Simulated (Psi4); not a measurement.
**C3H8 (propane) at BHLYP/def2-SVP**

What is the energy change on altering one bond length of C3H8 (propane) at BHLYP/def2-SVP? 

Program for the calculation: Psi4 1.11.

**Experimental background.**

From NIST CCCBDB, for the gas: dipole moment 0.08 D.

The runs below are set against these values where they give the same quantity.

## Step 1: The structure to begin with

The species is C3H8 (11 atoms), meant as a singlet with charge 0. As SMILES, `CCC`. The coordinates come from a PBE0-D4/def2-TZVP relaxation.

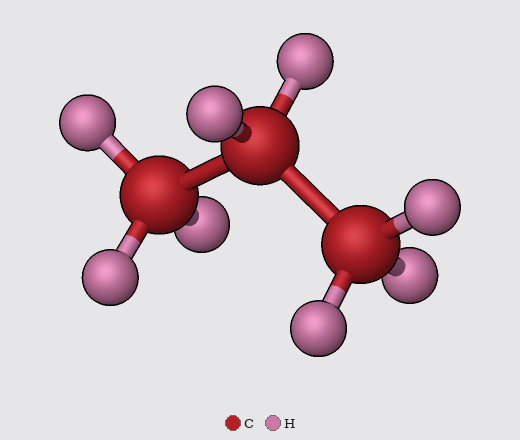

Viewed from a chosen angle; carbon red, hydrogen pink.

## Step 2: The energy at BHLYP/def2-SVP

The input, input.dat:

```
memory 1.6 GB

molecule {
  0 1
  C
  C 1 R2
  C 2 R3 1 A3
  H 1 R4 2 A4 3 D4
  H 1 R5 4 A5 2 D5
  H 1 R6 4 A6 5 D6
  H 2 R7 1 A7 6 D7
  H 2 R8 7 A8 3 D8
  H 3 R9 2 A9 8 D9
  H 3 R10 9 A10 2 D10
  H 3 R11 9 A11 10 D11

  R2 = 1.519314
  R3 = 1.519344
  A3 = 112.6986
  R4 = 1.093802
  A4 = 111.05526
  D4 = 59.74967
  R5 = 1.093878
  A5 = 107.40934
  D5 = 121.6069
  R6 = 1.092538
  A6 = 107.72339
  D6 = 115.78992
  R7 = 1.095282
  A7 = 109.48846
  D7 = -57.86568
  R8 = 1.095259
  A8 = 105.98003
  D8 = 117.98955
  R9 = 1.092581
  A9 = 111.69513
  D9 = -57.87864
  R10 = 1.093865
  A10 = 107.72405
  D10 = 122.20698
  R11 = 1.093899
  A11 = 107.7232
  D11 = 115.58275
  units angstrom
  symmetry c1
  no_reorient
  no_com
}

set basis def2-SVP
set puream true
set e_convergence 1e-09
set d_convergence 1e-08
set scf_type pk
set dft_radial_points 99
set dft_spherical_points 590

E, wfn = energy("bhhlyp", return_wfn=True)
oeprop(wfn, "QUADRUPOLE", "DIPOLE", "LOWDIN_CHARGES")
print_variables()
```

The run is started by

```console
psi4 -n 1 input.dat output.dat
```

output.dat, cut to the lines that bear on the results:

```text
[...]
  Running in c1 symmetry.
[...]
  Nuclear repulsion =   82.789004575568370
[...]
  Multiplicity = 1
[...]
  Nalpha       = 13
  Nbeta        = 13
[...]
    Number of basis functions: 82
[...]
   @RKS iter   1:  -118.73927863806594   -3.25686e-01   7.79214e-03 DIIS/ADIIS
[...]
   @RKS iter   9:  -118.97061812173075   -2.30074e-11   6.87639e-09 DIIS
[...]
    Orbital Energies [Eh]
    ---------------------
    Doubly Occupied:
       1A    -10.582755     2A    -10.577433     3A    -10.577408
       4A     -0.884476     5A     -0.772290     6A     -0.665598
       7A     -0.527803     8A     -0.506006     9A     -0.463956
      10A     -0.443612    11A     -0.399209    12A     -0.396960
      13A     -0.385975
[...]
  @RKS Final Energy:  -118.97061812173075
   => Energetics <=
    Nuclear Repulsion Energy =             82.7890045755683701
    One-Electron Energy =                -321.9734634822431190
    Two-Electron Energy =                 130.2024577807916046
    DFT Exchange-Correlation Energy =      -9.9886169958475826
    Empirical Dispersion Energy =           0.0000000000000000
    VV10 Nonlocal Energy =                  0.0000000000000000
    Total Energy =                       -118.9706181217307375
[...]
 Multipole Moments:
 ------------------------------------------------------------------------------------
     Multipole            Electronic (a.u.)      Nuclear  (a.u.)        Total (a.u.)
 ------------------------------------------------------------------------------------
 L = 1.  Multiply by 2.5417464519 to convert [e a0] to [Debye]
 Dipole X            :         -0.0001355            0.0001276           -0.0000079
 Dipole Y            :          0.3908323           -0.3728726            0.0179597
 Dipole Z            :          0.2600580           -0.2481490            0.0119090
 Magnitude           :                                                    0.0215494
 L = 2.  Multiply by 1.3450342976 to convert [e a0^2] to [Debye ang]
 Quadrupole XX       :        -32.4708948           16.5656129          -15.9052818
 Quadrupole XY       :         -0.0004033            0.0004547            0.0000514
[...]
```

Wall time 21 s (1 thread of Intel Xeon at 2.70GHz, shared host); peak memory 1 GiB.

## Step 3: The distorted shape: energy and gradient at BHLYP/def2-SVP

The input, c3h8.inp:

```
memory 1.6 GB

molecule {
  0 1
  C     -0.233118     0.123558    -0.867868
  C      0.475382    -0.415642     0.363232
  C      1.523682    -1.462142     0.025132
  H     -0.741018    -0.678142    -1.411668
  H      0.477082     0.588258    -1.557968
  H     -1.581700     1.475200    -0.396800
  H      0.946382     0.411358     0.905332
  H     -0.261618    -0.845442     1.050032
  H      2.022382    -1.838542     0.921432
  H      2.292082    -1.049542    -0.635068
  H      1.074382    -2.316442    -0.489568
  symmetry c1
  no_reorient
  no_com
}

set globals {
  basis                def2-SVP
  puream               true
  e_convergence        1e-09
  d_convergence        1e-08
  scf_type             pk
  dft_radial_points    99
  dft_spherical_points 590
}

e_tot, wfn = gradient('bhhlyp', return_wfn=True)
oeprop(wfn, 'QUADRUPOLE', 'DIPOLE', 'WIBERG_LOWDIN_INDICES', title='BHHLYP')
```

The run is started by

```console
psi4 c3h8.inp c3h8.out -n 1
```

c3h8.out, cut to the lines that bear on the results:

```text
[...]
  Running in c1 symmetry.
[...]
  Nuclear repulsion =   80.637673575594860
[...]
  Multiplicity = 1
[...]
  Nalpha       = 13
  Nbeta        = 13
[...]
    Number of basis functions: 82
[...]
   @RKS iter   1:  -118.51661994762341   -3.71341e-01   8.48571e-03 ADIIS/DIIS
[...]
   @RKS iter  11:  -118.83754272443873   -8.34177e-12   4.84925e-09 DIIS
[...]
    Orbital Energies [Eh]
    ---------------------
    Doubly Occupied:
       1A    -10.643222     2A    -10.597038     3A    -10.592243
       4A     -0.895619     5A     -0.770525     6A     -0.671927
       7A     -0.542548     8A     -0.497845     9A     -0.460882
      10A     -0.460160    11A     -0.413776    12A     -0.398660
      13A     -0.313119
[...]
  @RKS Final Energy:  -118.83754272443873
   => Energetics <=
    Nuclear Repulsion Energy =             80.6376735755948602
    One-Electron Energy =                -317.3211747945812249
    Two-Electron Energy =                 127.7414996150861839
    DFT Exchange-Correlation Energy =      -9.8955411205385708
    Empirical Dispersion Energy =           0.0000000000000000
    VV10 Nonlocal Energy =                  0.0000000000000000
    Total Energy =                       -118.8375427244387339
[...]
  -Total Gradient:
     Atom            X                  Y                   Z
    ------   -----------------  -----------------  -----------------
       1        0.022805271304    -0.023738978921    -0.014970156471
       2        0.012736555631    -0.012971750538    -0.006230091500
       3        0.000192861131     0.000642651924     0.007013732005
       4        0.011500959148    -0.008147975217    -0.003031145398
       5        0.008295825071    -0.011494766449    -0.002671343440
       6       -0.054581824202     0.054830939574     0.020122195220
       7        0.000022944292     0.000534241030     0.000383357764
       8       -0.000474790534     0.000010259899     0.000431723711
       9        0.000894999109    -0.000991366835    -0.001135165119
      10       -0.001002126790     0.000351535585     0.000086143845
      11       -0.000390808388     0.000975324259     0.000000630512
[...]
```

Wall time 33 s (1 thread of Intel Xeon at 2.70GHz, shared host); peak memory 0.99 GiB.

## Step 4: What came out

At BHLYP/def2-SVP:

```
                                                         quantity          value
                                        first shape: total energy  -118.97062 Eh
                                       first shape: dipole moment         0.05 D
                                         first shape: HOMO energy      -10.50 eV
                                         first shape: LUMO energy        2.60 eV
                                       first shape: HOMO–LUMO gap       13.10 eV
                                    distorted shape: total energy  -118.83754 Eh
                                   distorted shape: dipole moment         1.49 D
                                     distorted shape: HOMO energy       -8.52 eV
                                     distorted shape: LUMO energy       -0.30 eV
                                   distorted shape: HOMO–LUMO gap        8.22 eV
                        distorted shape: largest force on an atom     4.111 eV/Å
energy change with the C1–H6 bond stretched from 1.093 to 1.967 Å       3.621 eV
```

In words: With the C1–H6 bond stretched from 1.093 to 1.967 Å the energy rises by 3.62 eV (84 kcal/mol). The first shape isn't relaxed at this level, so the change isn't measured from a minimum. A restricted reference can't describe the breaking bond well at this length. Experiment gives 0.08 D for the dipole moment (NIST CCCBDB), so the computed value is 0.03 D (32 %) too low.
